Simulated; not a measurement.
# KZnF₃: density of states, PBE, LDA and PBEsol

KZnF₃ in the cubic space group Pm3̄m; a = 4.050 Å. The same cell was run with PBE, LDA and PBEsol. Each set counts from its own valence-band top. Curves are smoothed (Gaussian, σ = 0.1 eV).

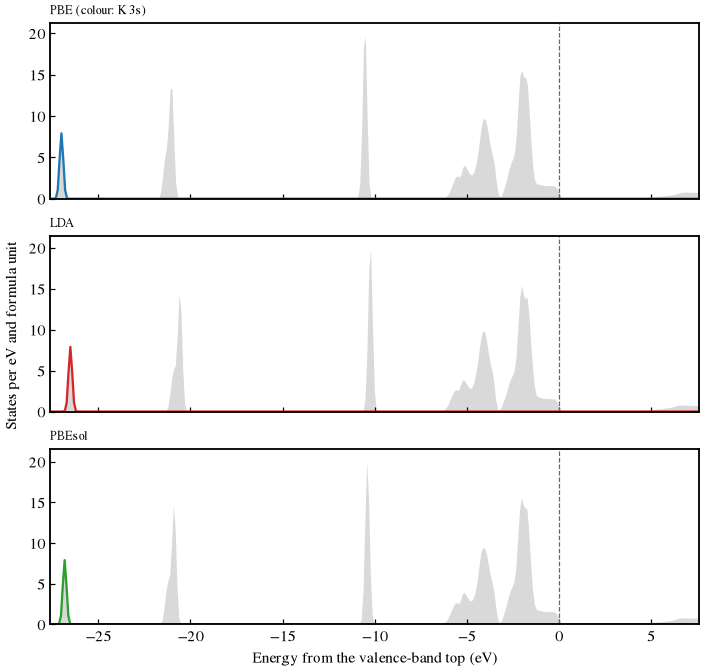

Means are taken over the group of filled bands that holds most of a shell.

| level | gap (eV) | mean energy of filled K 3s (eV) | mean energy of filled F 2s (eV) | mean energy of filled Zn 3d (eV) |
| --- | --- | --- | --- | --- |
| PBE | 3.86 | −27.01 | −21.13 | −3.29 |
| LDA | 3.63 | −26.52 | −20.68 | −3.36 |
| PBEsol | 3.71 | −26.83 | −21.00 | −3.31 |

PBE gives the widest gap, 3.86 eV, and LDA the narrowest, 3.63 eV. Counted from the valence-band top, the filled K 3s states lie at −26.52 eV on average with LDA and at −27.01 eV with PBE.

Unless a measurement is named, the values are calculated.

What the underlying runs cost (SCF, bands and DOS, KZnF3, 5 atoms, k-mesh 6×6×6, cutoff 420 eV, dense mesh 12×12×12), all on 2 threads of Intel Xeon Platinum 8488C (Sapphire Rapids), shared host:

| level | wall time |
| --- | --- |
| PBE | 8.6 s |
| LDA | 8.1 s |
| PBEsol | 8.8 s |
